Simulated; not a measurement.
# MgO: the gap under uniform expansion and compression

Periclase (MgO) (space group Fm3̄m, No. 225); a = 4.208 Å. The volume was set and the cell shape and atoms relaxed; bands by the unnamed code with r²SCAN. The gap is that between the band edges, searched over the whole zone.

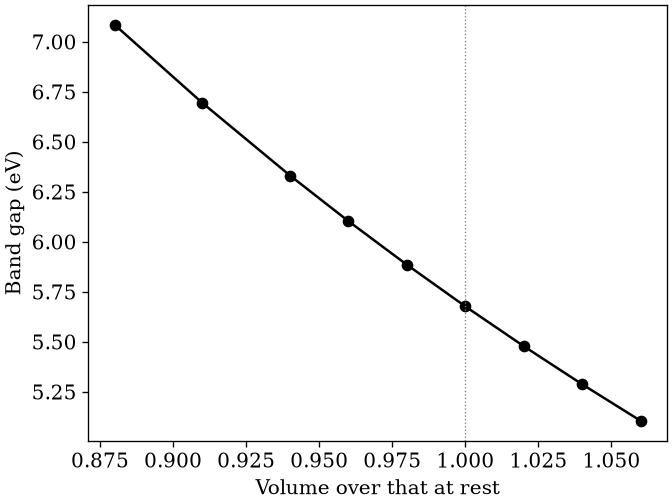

Around the cell at rest the gap narrows as the crystal expands: dE_g/d(ln V) is −10.2 eV, or 61 meV/GPa. The gap is direct, at Γ, at every volume shown. The gap itself is probably too small, as r²SCAN gaps mostly are.

Values given without a source come from calculations.

Measured cost of this study's runs, whether or not they are used above (unnamed code, r2SCAN, MgO, 2 atoms, k-mesh 8×8×8, cutoff 600 eV), all on 4 threads of Intel Xeon 6975P-C (Granite Rapids), shared host:

| run | dense mesh | runs | wall time |
| --- | --- | --- | --- |
| SCF | – | 10 | 0.37 to 1.3 s each |
| cell relaxation | – | 2 | 0.66 to 1.2 s each |
| SCF, dense-mesh levels and bands, from a saved state | 16×16×16 | 9 | 0.77 to 0.85 s each |
| SCF and states at listed k-points, from a saved state | – | 9 | 0.57 to 0.62 s each |

Each time is that of one step. Some steps read the files of earlier runs, which need not all be listed here.
